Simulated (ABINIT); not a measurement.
## Zn: positron calculation (part 1 of 2)

The run: positron calculation of Zn (Im-3m, 1 atom in the cell). Method and program: Kohn-Sham DFT of a periodic cell, LDA, JTH PAW LDA v2.0, no spin polarisation (ABINIT 10.8.3).

The structure derives from a Materials Project entry.

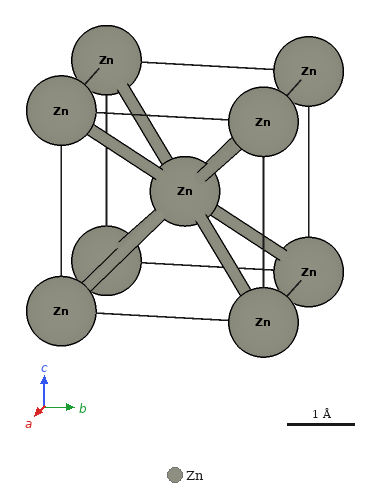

Figure 1. The structure as given in the input (ball-and-stick view of the cell 2 times as large as that of the calculation, set on its symmetry axes, seen slightly off an axis).

## Input
```
# Datasets
ndtset 2

# Pseudopotentials
pp_dirpath "./"
pseudos "Zn.LDA_PW-JTH.xml"

# Structure
acell 2.717651803 2.717651803 2.717651803 Angstrom
rprim
    -0.5773502692     0.5773502692     0.5773502692
     0.5773502692    -0.5773502692     0.5773502692
     0.5773502692     0.5773502692    -0.5773502692
ntypat 1
znucl 30
natom 1
typat 1
xred
            0.0            0.0            0.0

# Plane-wave basis
ecut 20.0
pawecutdg 40.0

# Exchange and correlation
ixc 7

# SCF cycle
nstep 80

# Output
iomode 3
prteig 0
prtebands 0
prtwf 0

# Dataset 1: electrons
kptopt1 1
ngkpt1 8 8 8
nshiftk1 1
shiftk1 0.0 0.0 0.0
nband1 10
occopt1 6
tsmear1 0.2 eV
tolvrs1 1.0e-10
prtden1 1

# Dataset 2: positron in the electrons' density
positron2 1
ixcpositron2 3
getden2 1
kptopt2 0
nkpt2 1
kpt2 0.0 0.0 0.0
nband2 1
occopt2 2
occ2 1.0
posocc2 1.0
toldfe2 1.0e-9
optforces2 0
optstress2 0
prtden2 0
```

Run as:
```bash
abinit run.abi > log 2>&1
```

## What the program printed
```
.Version 10.8.3 of ABINIT
 DATASET    1 : space group Im -3 m (#229); Bravais cI (body-center cubic)
================================================================================
 Values of the parameters that define the memory need for DATASET  1.
     intxc =       0    ionmov =       0      iscf =      17    lmnmax =      18
     lnmax =       6     mgfft =      24  mpssoang =       3    mqgrid =    3001
     natom =       1  nloc_mem =       2    nspden =       1   nspinor =       1
    nsppol =       1      nsym =      48    n1xccc =       1    ntypat =       1
    occopt =       6   xclevel =       1
       mpw =         456          nfft =       13824          nkpt =          29
 PAW method is used; the additional fine FFT grid is defined by:
   mgfftf=        30    nfftf =     27000
================================================================================
================================================================================

 DATASET    2 : space group Im -3 m (#229); Bravais cI (body-center cubic)
================================================================================
 Values of the parameters that define the memory need for DATASET  2.
     intxc =       0    ionmov =       0      iscf =      17    lmnmax =      18
     lnmax =       6     mgfft =      24  mpssoang =       3    mqgrid =    3001
     natom =       1  nloc_mem =       2    nspden =       1   nspinor =       1
    nsppol =       1      nsym =      48    n1xccc =       1    ntypat =       1
    occopt =       2   xclevel =       1
       mpw =         215          nfft =       13824          nkpt =           1
 PAW method is used; the additional fine FFT grid is defined by:
   mgfftf=        30    nfftf =     27000
================================================================================
================================================================================

--------------------------------------------------------------------------------
------------- Echo of variables that govern the present computation ------------
--------------------------------------------------------------------------------
 -outvars: echo values of preprocessed input variables --------
            acell      5.1356176132E+00  5.1356176132E+00  5.1356176132E+00 Bohr
              amu      6.53900000E+01
             ecut      2.00000000E+01 Hartree
           getden1          0
           getden2          1
              ixc           7
      ixcpositron1          1
      ixcpositron2          3
           jdtset        1    2
           kptopt1          1
           kptopt2          0
         kptrlatt        8    0    0      0    8    0      0    0    8
          kptrlen1     4.10849409E+01
          kptrlen2     3.00000000E+01
            natom           1
            nband1         10
            nband2          1
           ndtset           2
            ngfft          24      24      24
          ngfftdg          30      30      30
             nkpt1         29
             nkpt2          1
            nstep          80
             nsym          48
           ntypat           1
           occopt1          6
           occopt2          2
        optforces1          2
        optforces2          0
        optstress1          1
        optstress2          0
        pawecutdg      4.00000000E+01 Hartree
         positron1          0
         positron2          1
           prtden1          1
           prtden2          0
        prtebands           0
           prteig           0
            prtwf           0
            rprim     -5.7735026920E-01  5.7735026920E-01  5.7735026920E-01
                       5.7735026920E-01 -5.7735026920E-01  5.7735026920E-01
                       5.7735026920E-01  5.7735026920E-01 -5.7735026920E-01
           shiftk1     0.00000000E+00  0.00000000E+00  0.00000000E+00
           shiftk2     5.00000000E-01  5.00000000E-01  5.00000000E-01
          spgroup         229
           toldfe1     0.00000000E+00 Hartree
           toldfe2     1.00000000E-09 Hartree
           tolvrs1     1.00000000E-10
           tolvrs2     0.00000000E+00
           tsmear1     7.34986444E-03 Hartree
           tsmear2     1.00000000E-02 Hartree
            typat      1
           useylm           1
            znucl       30.00000

================================================================================

 chkinp: Checking input parameters for consistency, jdtset=   1.

 chkinp: Checking input parameters for consistency, jdtset=   2.

================================================================================
== DATASET  1 ==================================================================

--- !DatasetInfo
iteration_state: {dtset: 1, }
dimensions: {natom: 1, nkpt: 29, mband: 10, nsppol: 1, nspinor: 1, nspden: 1, mpw: 456, }
cutoff_energies: {ecut:  20.0, pawecutdg:  40.0, }
electrons: {nelect:   1.20000000E+01, charge:   0.00000000E+00, occopt:   6.00000000E+00, tsmear:   7.34986444E-03, }
meta: {optdriver: 0, ionmov: 0, optcell: 0, iscf: 17, paral_kgb: 0, }
...

 Exchange-correlation functional for the present dataset will be:
  LDA: Perdew-Wang 92 LSD fit to Ceperley-Alder data - ixc=7
  J.P.Perdew and Y.Wang, PRB 45, 13244 (1992)

 Real(R)+Recip(G) space primitive vectors, cartesian coordinates (Bohr,Bohr^-1):
 R(1)= -2.9650502  2.9650502  2.9650502  G(1)=  0.0000000  0.1686312  0.1686312
 R(2)=  2.9650502 -2.9650502  2.9650502  G(2)=  0.1686312  0.0000000  0.1686312
 R(3)=  2.9650502  2.9650502 -2.9650502  G(3)=  0.1686312  0.1686312  0.0000000
 Unit cell volume ucvol=  1.0426923E+02 bohr^3
 Angles (23,13,12)=  1.09471221E+02  1.09471221E+02  1.09471221E+02 degrees

 Coarse grid specifications (used for wave-functions):

 getcut: wavevector=  0.0000  0.0000  0.0000  ngfft=  24  24  24
         ecut(hartree)=     20.000   => boxcut(ratio)=   2.32134

 getcut : COMMENT -
  Note that boxcut > 2.2 ; recall that boxcut=Gcut(box)/Gcut(sphere) = 2
  is sufficient for exact treatment of convolution.
  Such a large boxcut is a waste : you could raise ecut
  e.g. ecut=   26.943058 Hartrees makes boxcut=2

 Fine grid specifications (used for densities):

 getcut: wavevector=  0.0000  0.0000  0.0000  ngfft=  30  30  30
         ecut(hartree)=     40.000   => boxcut(ratio)=   2.05179

--- Pseudopotential description ------------------------------------------------
- pspini: atom type   1  psp file is ./Zn.LDA_PW-JTH.xml
 Pseudopotential format is: paw10
 basis_size (lnmax)=  6 (lmn_size= 18), orbitals=   0   0   1   1   2   2
 Spheres core radius: rc_sph= 2.30769763
 Shapefunction is SIN type: shapef(r)=[sin(pi*r/rshp)/(pi*r/rshp)]**2
 Radius for shape functions =  1.80965103
 Compensation charge density is not taken into account in XC energy/potential

   8.80814475E+01                                ecore*ucvol(ha*bohr**3)
--------------------------------------------------------------------------------

================================================================================

--- !BeginCycle
iteration_state: {dtset: 1, }
solver: {iscf: 17, nstep: 80, nline: 4, wfoptalg: 10, }
tolerances: {tolvrs: 1.00E-10, }
...

     iter   Etot(hartree)      deltaE(h)  residm     nres2
 ETOT  1  -64.340368158383    -6.434E+01 4.873E+00 1.256E+00
 ETOT  2  -64.514985067010    -1.746E-01 4.449E-01 6.669E-02
 ETOT  3  -64.515022616253    -3.755E-05 6.426E-02 4.007E-02
 ETOT  4  -64.514895654408     1.270E-04 5.307E-02 7.284E-03
 ETOT  5  -64.514910207463    -1.455E-05 2.256E-02 1.190E-03
 ETOT  6  -64.514952382377    -4.217E-05 4.914E-02 1.779E-04
 ETOT  7  -64.514960616897    -8.235E-06 1.116E-02 3.357E-04
 ETOT  8  -64.514959104266     1.513E-06 8.730E-03 7.766E-05
 ETOT  9  -64.514959182923    -7.866E-08 3.697E-03 1.440E-05
 ETOT 10  -64.514959288969    -1.060E-07 1.366E-03 1.511E-05
 ETOT 11  -64.514959633639    -3.447E-07 7.006E-04 5.427E-05
 ETOT 12  -64.514959553202     8.044E-08 6.876E-04 3.858E-05
 ETOT 13  -64.514959485384     6.782E-08 1.505E-04 2.690E-05
 ETOT 14  -64.514959418740     6.664E-08 3.328E-04 1.263E-05
 ETOT 15  -64.514959329331     8.941E-08 7.193E-05 3.283E-07
 ETOT 16  -64.514959334353    -5.022E-09 1.572E-04 3.326E-07
 ETOT 17  -64.514959335755    -1.402E-09 3.448E-05 5.280E-07
 ETOT 18  -64.514959334747     1.009E-09 7.428E-05 3.295E-07
 ETOT 19  -64.514959334498     2.483E-10 1.810E-05 2.724E-07
 ETOT 20  -64.514959334310     1.879E-10 3.494E-05 2.128E-07
 ETOT 21  -64.514959334356    -4.519E-11 1.008E-05 2.082E-07
 ETOT 22  -64.514959334331     2.419E-11 1.640E-05 1.958E-07
 ETOT 23  -64.514959334321     1.015E-11 5.614E-06 1.907E-07
 ETOT 24  -64.514959334021     3.004E-10 7.691E-06 6.583E-08
 ETOT 25  -64.514959333815     2.058E-10 3.184E-06 1.294E-08
 ETOT 26  -64.514959333672     1.431E-10 3.599E-06 6.375E-08
 ETOT 27  -64.514959333859    -1.869E-10 1.896E-06 3.130E-09
 ETOT 28  -64.514959333856     2.558E-12 1.686E-06 4.352E-09
 ETOT 29  -64.514959333874    -1.792E-11 1.124E-06 2.333E-10
 ETOT 30  -64.514959333874     6.253E-13 7.905E-07 1.033E-10
 ETOT 31  -64.514959333874     2.842E-14 6.635E-07 1.470E-11

 At SCF step   31       nres2   =  1.47E-11 < tolvrs=  1.00E-10 =>converged.

 Cartesian components of stress tensor (hartree/bohr^3)
  sigma(1 1)=  3.46970376E-04  sigma(3 2)=  0.00000000E+00
  sigma(2 2)=  3.46970376E-04  sigma(3 1)=  0.00000000E+00
  sigma(3 3)=  3.46970376E-04  sigma(2 1)=  0.00000000E+00

--- !ResultsGS
iteration_state: {dtset: 1, }
comment   : Summary of ground state results
lattice_vectors:
- [ -2.9650502,   2.9650502,   2.9650502, ]
- [  2.9650502,  -2.9650502,   2.9650502, ]
- [  2.9650502,   2.9650502,  -2.9650502, ]
lattice_lengths: [   5.13562,    5.13562,    5.13562, ]
lattice_angles: [109.471, 109.471, 109.471, ] # degrees, (23, 13, 12)
lattice_volume:   1.0426923E+02
convergence: {deltae:  2.842E-14, res2:  1.470E-11, residm:  6.635E-07, diffor: null, }
etotal    :  -6.45149593E+01
entropy   :   0.00000000E+00
fermie    :   3.66910670E-01
cartesian_stress_tensor: # hartree/bohr^3
- [  3.46970376E-04,   0.00000000E+00,   0.00000000E+00, ]
- [  0.00000000E+00,   3.46970376E-04,   0.00000000E+00, ]
- [  0.00000000E+00,   0.00000000E+00,   3.46970376E-04, ]
pressure_GPa:  -1.0208E+01
xred      :
- [  0.0000E+00,   0.0000E+00,   0.0000E+00, Zn]
cartesian_forces: # hartree/bohr
- [ -0.00000000E+00,  -0.00000000E+00,  -0.00000000E+00, ]
force_length_stats: {min:   0.00000000E+00, max:   0.00000000E+00, mean:   0.00000000E+00, }
...

 Integrated electronic density in atomic spheres:
 ------------------------------------------------
 Atom  Sphere_radius  Integrated_density
    1        2.30770         10.73777851

================================================================================

 ----iterations are completed or convergence reached----

 Mean square residual over all n,k,spin=   49.924E-10; max=  66.353E-08
 reduced coordinates (array xred) for    1 atoms
       0.000000000000      0.000000000000      0.000000000000
 rms dE/dt=  0.0000E+00; max dE/dt=  0.0000E+00; dE/dt below (all hartree)
    1       0.000000000000      0.000000000000      0.000000000000

 cartesian coordinates (angstrom) at end:
    1      0.00000000000000     0.00000000000000     0.00000000000000

 cartesian forces (hartree/bohr) at end:
    1     -0.00000000000000    -0.00000000000000    -0.00000000000000
 frms,max,avg= 0.0000000E+00 0.0000000E+00   0.000E+00  0.000E+00  0.000E+00 h/b
```
